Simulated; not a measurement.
# Where Co_Al puts its levels in the gap of AlN (F-43m)

Aim: at which Fermi levels does Co_Al in AlN (F-43m) change its charge? The model is a cell of 54 host atoms with 1 Al taken out and 1 Co put in.

Program: an electronic-structure code. Level of theory: place-levels on r2SCAN runs: charge-transition levels and formation energies with image-charge correction and potential alignment at the atomic sites; PAW set soft_1. Results are calculated unless marked as measured.

**1. The structure**

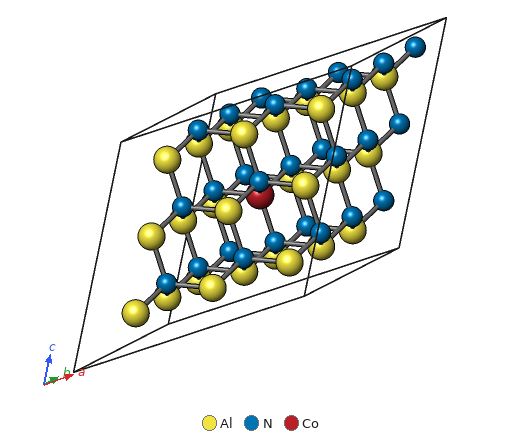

Start, viewed slightly off an axis; aluminium yellow, nitrogen blue, cobalt red.

The cell holds 54 atoms: 26 Al, 27 N and 1 Co. Cell: a = 9.269 Å, b = 9.269 Å, c = 9.269 Å, α = 60.0°, β = 60.0°, γ = 60.0°. It derives from AlN (space group F-43m). Nearest the centre at fractional (0.333, 0.667, 0.667): Co35 at 0.00 Å, N34 at 1.89 Å, N30 at 1.89 Å, N18 at 1.89 Å, N36 at 1.89 Å, Al23 at 3.09 Å, Al31 at 3.09 Å, Al5 at 3.09 Å.

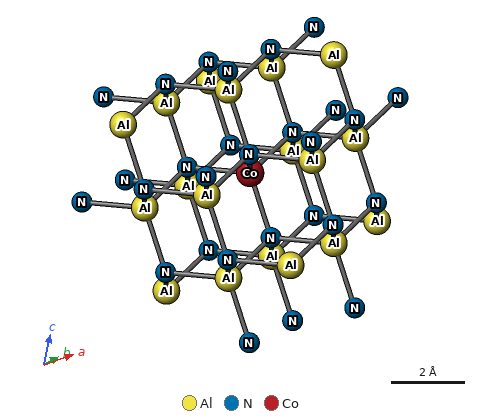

The atoms within 5 Å of the centre.

Structure file:

```xyz
54
Lattice="0.0000 6.5542 6.5542 6.5542 0.0000 6.5542 6.5542 6.5542 0.0000" Properties=species:S:1:pos:R:3 pbc="T T T"
Al    0.0000    0.0000    0.0000
N     1.0924    1.0924    1.0924
Al    2.1847    2.1847    0.0000
N     3.2771    3.2771    1.0924
Al    4.3695    4.3695    0.0000
N     5.4618    5.4618    1.0924
Al    2.1847    0.0000    2.1847
N     3.2771    1.0924    3.2771
Al    4.3695    2.1847    2.1847
N     5.4618    3.2771    3.2771
Al    6.5542    4.3695    2.1847
N     7.6466    5.4618    3.2771
Al    4.3695    0.0000    4.3695
N     5.4618    1.0924    5.4618
Al    6.5542    2.1847    4.3695
N     7.6466    3.2771    5.4618
Al    8.7389    4.3695    4.3695
N     9.8313    5.4618    5.4618
Al    0.0000    2.1847    2.1847
N     1.0924    3.2771    3.2771
Al    2.1847    4.3695    2.1847
N     3.2771    5.4618    3.2771
Al    4.3695    6.5542    2.1847
N     5.4618    7.6466    3.2771
Al    2.1847    2.1847    4.3695
N     3.2771    3.2771    5.4618
Al    4.3695    4.3695    4.3695
N     5.4618    5.4618    5.4618
Al    6.5542    6.5542    4.3695
N     7.6466    7.6466    5.4618
Al    4.3695    2.1847    6.5542
N     5.4618    3.2771    7.6466
Al    6.5542    4.3695    6.5542
N     7.6466    5.4618    7.6466
Co    8.7389    6.5542    6.5542
N     9.8313    7.6466    7.6466
Al    0.0000    4.3695    4.3695
N     1.0924    5.4618    5.4618
Al    2.1847    6.5542    4.3695
N     3.2771    7.6466    5.4618
Al    4.3695    8.7389    4.3695
N     5.4618    9.8313    5.4618
Al    2.1847    4.3695    6.5542
N     3.2771    5.4618    7.6466
Al    4.3695    6.5542    6.5542
N     5.4618    7.6466    7.6466
Al    6.5542    8.7389    6.5542
N     7.6466    9.8313    7.6466
Al    4.3695    4.3695    8.7389
N     5.4618    5.4618    9.8313
Al    6.5542    6.5542    8.7389
N     7.6466    7.6466    9.8313
Al    8.7389    8.7389    8.7389
N     9.8313    9.8313    9.8313
```

Known beforehand: the electronic dielectric constant, 4.64, and the static one, 8.51, computed on the host (DFPT, PBEsol, on the r2SCAN cell), and a cell off the functional's own equilibrium shifts the ionic part.

The cell's shortest repeat is 9.3 Å.

**2. Charge states**

Levels follow from differences of total energies between charge states, each relaxed by itself.

Random displacements of about 0.05 Å break the site symmetry at the start, so that the relaxation can reach a distorted minimum if there is one. Forces are taken at one point at (¼, ¼, ¼). The cell holds 2 electrons more than the neutral one, with a uniform background that keeps it neutral on the whole.

The sampling was tested on the host first: at the k-points planned (1x1x1 shifted 0.25 0.25 0.25) its energy lies 0.045 eV an atom from the dense-mesh value, so the final energies take a denser sampling.

One state's input; the others differ in charge, spin, start and seed, and in occupations where the table says so.

File qm2.relax_smeared/input.yaml:

```yaml
crystal:
  lattice:
    - [0.0, 6.55418986, 6.55418986]
    - [6.55418986, 0.0, 6.55418986]
    - [6.55418986, 6.55418986, 0.0]
  atoms:
    - { symbol: Al, position: [0.0, 0.0, 0.0] }
    - { symbol: "N", position: [0.08333333, 0.08333333, 0.08333333] }
    - { symbol: Al, position: [0.0, 0.0, 0.33333333] }
    - { symbol: "N", position: [0.08333333, 0.08333333, 0.41666667] }
    - { symbol: Al, position: [0.0, 0.0, 0.66666667] }
    - { symbol: "N", position: [0.08333333, 0.08333333, 0.75] }
    - { symbol: Al, position: [0.0, 0.33333333, 0.0] }
    - { symbol: "N", position: [0.08333333, 0.41666667, 0.08333333] }
    - { symbol: Al, position: [0.0, 0.33333333, 0.33333333] }
    - { symbol: "N", position: [0.08333333, 0.41666667, 0.41666667] }
    - { symbol: Al, position: [0.0, 0.33333333, 0.66666667] }
    - { symbol: "N", position: [0.08333333, 0.41666667, 0.75] }
    - { symbol: Al, position: [0.0, 0.66666667, 0.0] }
    - { symbol: "N", position: [0.08333333, 0.75, 0.08333333] }
    - { symbol: Al, position: [0.0, 0.66666667, 0.33333333] }
    - { symbol: "N", position: [0.08333333, 0.75, 0.41666667] }
    - { symbol: Al, position: [0.0, 0.66666667, 0.66666667] }
    - { symbol: "N", position: [0.08333333, 0.75, 0.75] }
    - { symbol: Al, position: [0.33333333, 0.0, 0.0] }
    - { symbol: "N", position: [0.41666667, 0.08333333, 0.08333333] }
    - { symbol: Al, position: [0.33333333, 0.0, 0.33333333] }
    - { symbol: "N", position: [0.41666667, 0.08333333, 0.41666667] }
    - { symbol: Al, position: [0.33333333, 0.0, 0.66666667] }
    - { symbol: "N", position: [0.41666667, 0.08333333, 0.75] }
    - { symbol: Al, position: [0.33333333, 0.33333333, 0.0] }
    - { symbol: "N", position: [0.41666667, 0.41666667, 0.08333333] }
    - { symbol: Al, position: [0.33333333, 0.33333333, 0.33333333] }
    - { symbol: "N", position: [0.41666667, 0.41666667, 0.41666667] }
    - { symbol: Al, position: [0.33333333, 0.33333333, 0.66666667] }
    - { symbol: "N", position: [0.41666667, 0.41666667, 0.75] }
    - { symbol: Al, position: [0.33333333, 0.66666667, 0.0] }
    - { symbol: "N", position: [0.41666667, 0.75, 0.08333333] }
    - { symbol: Al, position: [0.33333333, 0.66666667, 0.33333333] }
    - { symbol: "N", position: [0.41666667, 0.75, 0.41666667] }
    - { symbol: Co, position: [0.33333333, 0.66666667, 0.66666667] }
    - { symbol: "N", position: [0.41666667, 0.75, 0.75] }
    - { symbol: Al, position: [0.66666667, 0.0, 0.0] }
    - { symbol: "N", position: [0.75, 0.08333333, 0.08333333] }
    - { symbol: Al, position: [0.66666667, 0.0, 0.33333333] }
    - { symbol: "N", position: [0.75, 0.08333333, 0.41666667] }
    - { symbol: Al, position: [0.66666667, 0.0, 0.66666667] }
    - { symbol: "N", position: [0.75, 0.08333333, 0.75] }
    - { symbol: Al, position: [0.66666667, 0.33333333, 0.0] }
    - { symbol: "N", position: [0.75, 0.41666667, 0.08333333] }
    - { symbol: Al, position: [0.66666667, 0.33333333, 0.33333333] }
    - { symbol: "N", position: [0.75, 0.41666667, 0.41666667] }
    - { symbol: Al, position: [0.66666667, 0.33333333, 0.66666667] }
    - { symbol: "N", position: [0.75, 0.41666667, 0.75] }
    - { symbol: Al, position: [0.66666667, 0.66666667, 0.0] }
    - { symbol: "N", position: [0.75, 0.75, 0.08333333] }
    - { symbol: Al, position: [0.66666667, 0.66666667, 0.33333333] }
    - { symbol: "N", position: [0.75, 0.75, 0.41666667] }
    - { symbol: Al, position: [0.66666667, 0.66666667, 0.66666667] }
    - { symbol: "N", position: [0.75, 0.75, 0.75] }
  host:
    repeats: [3, 3, 3]
    atoms:
      - { symbol: Al, position: [0.0, 0.0, 0.0] }
      - { symbol: "N", position: [0.25, 0.25, 0.25] }
total_charge: -2
basis:
  ecutwfc: 500
  xc_grid: 2
hamiltonian:
  xc: r2scan
  pseudopotentials: { kind: paw, paw: { folder: soft_1 } }
kpoints:
  mp_grid: { grid: [1, 1, 1], shift: [0.25, 0.25, 0.25] }
scf:
  occupations: { method: fermi_dirac, width: 0.01 }
  max_iter: 100
output:
  forces: true
  charged_corrections:
    epsilon: 4.64
    static_epsilon: 8.51
    defect_position: [0.333333, 0.666667, 0.666667]
relax:
  f_tol: 0.02
  max_steps: 80
  random_displacement: { amplitude: 0.05, seed: 560 }
checkpoint:
  write: "../qm2.relax_smeared.run"
  compress: false
  write_wavefunctions: true
  write_every: 100000
```

On the command line:

```console
> dft run input.yaml --threads 4 --pin off --max-ram 7536MiB --backend cpu --events-out ev --progress --plain --runs-dir out
```

The relaxed structure is kept and the sampling changed to a 2×2×2 shifted mesh.

The run of this state that the levels use, under r2SCAN:

File qm2.point/input.yaml:

```yaml
crystal:
  checkpoint: "../qm2.relax_smeared.run"
  host: checkpoint
total_charge: -2
basis:
  ecutwfc: 500
  xc_grid: 2
hamiltonian:
  xc: r2scan
  pseudopotentials: { kind: paw, paw: { folder: soft_1 } }
kpoints:
  mp_grid: { grid: [2, 2, 2], shift: [0.5, 0.5, 0.5] }
scf:
  occupations: { method: fermi_dirac, width: 0.01 }
  max_iter: 100
output:
  forces: true
  eigenvalues: true
  charged_corrections:
    epsilon: 4.64
    static_epsilon: 8.51
    defect_position: [0.333333, 0.666667, 0.666667]
  eigenstates: { localisation: true }
  populations: true
checkpoint:
  read: "../qm2.relax_smeared.run"
  write: "../qm2.point.run"
  compress: false
  write_wavefunctions: false
  write_every: 100000
```

Relaxations under r2SCAN at one point at (¼, ¼, ¼); times on 4 threads of Arm Neoverse V1, shared host:

```
charge  moment (μB)  occupations        outcome  steps  largest displacement against the far atoms (Å)     time
    −2            0        fixed  not converged      2                                               -  2.7 min
    −2            0  fermi-dirac      converged     13                                            0.44  2.9 min
    −2            2        fixed      converged     11                                            0.19  4.9 min
    −1            1        fixed      converged      6                                            0.11  3.6 min
    −1            3        fixed      converged      5                                            0.11  1.9 min
     0            0        fixed      converged      6                                            0.13     77 s
     0            4        fixed      converged      6                                            0.06  2.4 min
     0            2        fixed      converged      7                                            0.07  5.3 min
    +1            1        fixed      converged      7                                            0.05  3.4 min
    +1            5        fixed      converged      5                                            0.03  2.1 min
    +1            3        fixed      converged     10                                            0.05  4.4 min
```

Single points under r2SCAN at a 2×2×2 shifted mesh; times on 4 threads of Arm Neoverse V1, shared host:

```
charge  moment (μB)  occupations    outcome     time
    −2            0  fermi-dirac  converged     56 s
    −2            2  fermi-dirac  converged  2.3 min
    −1            1  fermi-dirac  converged    2 min
    −1            3  fermi-dirac  converged    2 min
     0            0  fermi-dirac  converged     60 s
     0            4  fermi-dirac  converged  2.2 min
     0            2  fermi-dirac  converged    5 min
    +1            1  fermi-dirac  converged  2.8 min
    +1            5  fermi-dirac  converged  2.2 min
    +1            3  fermi-dirac  converged  2.3 min
```

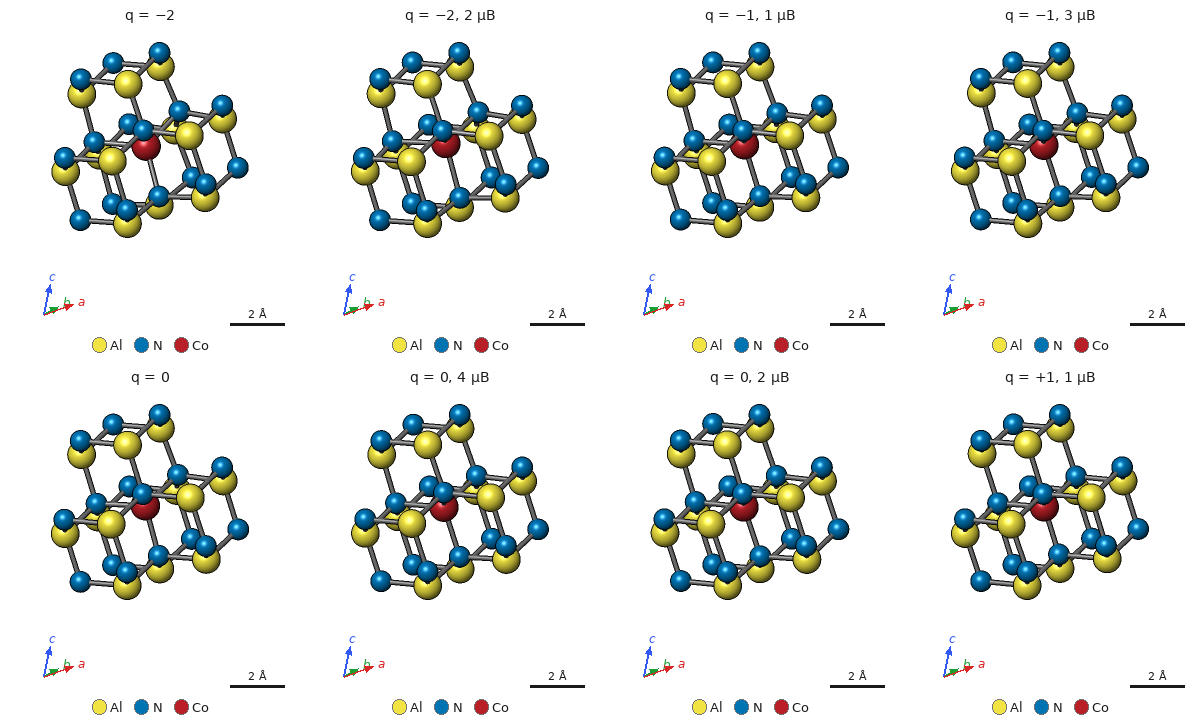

The structures near the centre after relaxation with r2SCAN, by charge.

Distances (Å) from Co35 to the nearest atoms after relaxation with r2SCAN:

```
charge  moment (μB)      1.      2.      3.      4.       5.       6.
    −2            0  N 1.89  N 1.96  N 1.96  N 2.45  Al 2.60  Al 2.72
    −2            2  N 1.94  N 2.09  N 2.09  N 2.09  Al 2.97  Al 2.97
    −1            1  N 1.96  N 2.00  N 2.00  N 2.01  Al 3.05  Al 3.05
    −1            3  N 2.00  N 2.00  N 2.00  N 2.00  Al 3.08  Al 3.08
     0            0  N 1.92  N 1.93  N 1.93  N 1.93  Al 3.04  Al 3.04
     0            4  N 1.94  N 1.94  N 1.95  N 1.95  Al 3.09  Al 3.09
     0            2  N 1.91  N 1.94  N 1.95  N 1.96  Al 3.08  Al 3.08
    +1            1  N 1.86  N 1.86  N 1.86  N 1.91  Al 3.10  Al 3.10
    +1            5  N 1.90  N 1.90  N 1.90  N 1.90  Al 3.11  Al 3.11
    +1            3  N 1.88  N 1.90  N 1.90  N 1.91  Al 3.10  Al 3.10
```

(Part 1 of 2 ends here.)

[Logs are printed without paths, hosts, clocks, repeated set-up lines and the standing remarks that a program may print on its own settings, such as how far it seeks lower states.]

[Hosts, paths, dates, database ids (printed as entryN), source tags and the programs' standing remarks are cut or masked in the printed files.]

[Where a table of states has a column of steps, it counts the stored structures, which are thinned; the runs took as many ionic steps or more.]

[A defect's name tells the site on which it was built; relaxed atoms can leave that site.]

[For some hosts the program warned that the k-mesh of the response run may be too coarse for force constants and the static dielectric constant; such warnings are not shown here.]
